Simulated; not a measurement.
# BeS: infrared lines

BeS, cubic, space group F4̄3m (No. 216), a = 4.796 Å. Zone-centre modes computed with LDA by linear response. Each line is drawn with a width of 10 cm⁻¹, chosen for the plot; the lines are those of transverse modes, and the longitudinal ones of polar modes lie higher.

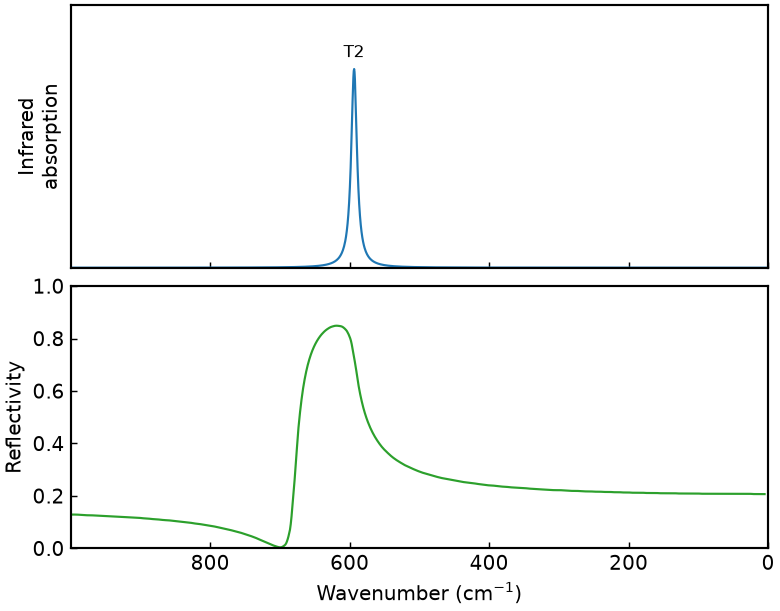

With two atoms in the primitive cell there are 3 optical modes. The two transverse ones lie at 593.6 cm⁻¹; the longitudinal one is lifted by its electric field. The vibrations raise the dielectric constant from 5.44 (electrons alone) to 7.14. By the Lyddane–Sachs–Teller relation the longitudinal partner of the single infrared mode then lies at 680 cm⁻¹. More than 80 % of the light is reflected from about 600 to 645 cm⁻¹: the reststrahlen band. The reflectivity treats each mode as an oscillator whose damping is assumed to be 2 % of its frequency.

Cost of the run (DFPT phonons, LDA, BeS, 2 atoms, k-mesh 8×8×8, cutoff 1197.3 eV): 15 s of wall time on 4 threads of Arm Neoverse V2, shared host.
